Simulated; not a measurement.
Consider Rb2Zr2O5.

Space group P4/mmm; the calculation finds a residual pressure of about −4 GPa at this fixed cell. The cell comes from a database of computed structures, not from a measurement.

Input file:

```
crystal:
  lattice:
    - [4.110843, 0.0, 0.0]
    - [0.0, 4.110843, 0.0]
    - [0.0, 0.0, 9.202397]
  atoms:
    - { symbol: Rb, position: [0.0, 0.0, 0.0] }
    - { symbol: Rb, position: [0.0, 0.0, 0.5] }
    - { symbol: Zr, position: [0.5, 0.5, 0.277739] }
    - { symbol: Zr, position: [0.5, 0.5, 0.722261] }
    - { symbol: O, position: [0.5, 0.0, 0.231917] }
    - { symbol: O, position: [0.5, 0.0, 0.768083] }
    - { symbol: O, position: [0.0, 0.5, 0.231917] }
    - { symbol: O, position: [0.0, 0.5, 0.768083] }
    - { symbol: O, position: [0.5, 0.5, 0.5] }
basis:
  ecutwfc: 500
  fft_grid_basis: typed
kpoints:
  mp_grid: { grid: [6, 6, 4] }
hamiltonian:
  xc: r2scan
  pseudopotentials: { kind: paw }
scf:
  occupations: { method: gaussian, width: 0.05 }
output:
  forces: true
  stress: true
  eigenvalues: true
  bader: true
  write_density: true
  volumetric_format: npy
  elf: true
```

Launched as:

```sh
dft run input.yaml --threads 2 --pin off --max-ram 4096MiB --backend cpu --events-out ev --progress --plain --runs-dir out
```

The picture shows the conventional cell (a = 4.11 Å, b = 4.11 Å, c = 9.20 Å, α = 90.00°, β = 90.00°, γ = 90.00°).

The calculation used DFT r2SCAN, scalar-relativistic, plane waves, PAW.

Question: What will a map of ρ − Σ ρ(atoms) show?

Answer: O–Zr (2.05 Å): Δρ is +0.06 e/Å³ at the midpoint (inside or at the edge of a masked core, so read it with care). O–Rb (2.91 Å): Δρ is −0.013 e/Å³ at the midpoint, so little or no bond charge builds up halfway. Rb–Zr (3.55 Å): Δρ is −0.04 e/Å³ at the midpoint. Over the whole cell, outside the masked cores, the largest gain lies at the edge of the masked core of O, and the largest loss lies at the edge of the masked core of Zr. The rearranged charge, half the integral of |Δρ|, is about 0.32 e an atom. Bader charges: Rb +0.82, Zr +2.58 and O −1.36 e.

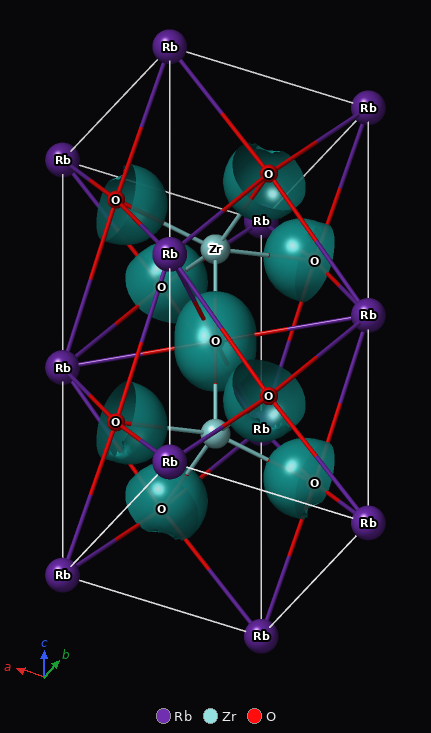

Computed deformation density: teal surfaces at +0.1, none at −0.1 e/Å³, in the conventional cell seen at an oblique angle (the regions close to the nuclei are left out).

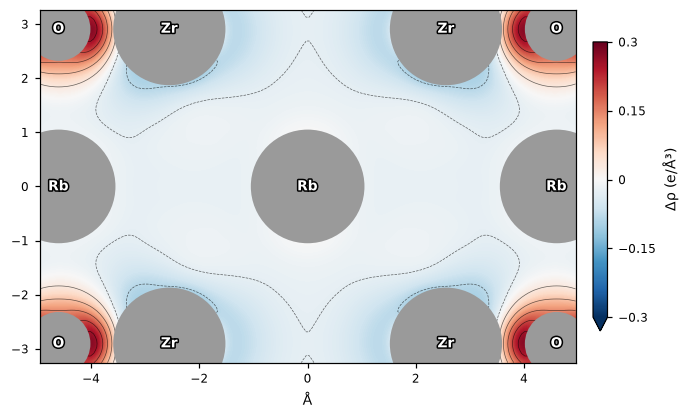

Computed deformation density: a map on the (110) plane of the conventional cell, with grey discs over the atomic cores.

Cores are masked to 1.0 Å (Rb), 1.0 Å (Zr) and 0.6 Å (O).

Core electrons are frozen (PAW), so the fields are smoothed inside the atomic spheres.

The run behind this (9 atoms in its input) took 48 s of wall time on 2 threads of Arm Neoverse V1, with a peak memory of 0.76 GiB. The host was shared, so the time is rough. The program was a development build.
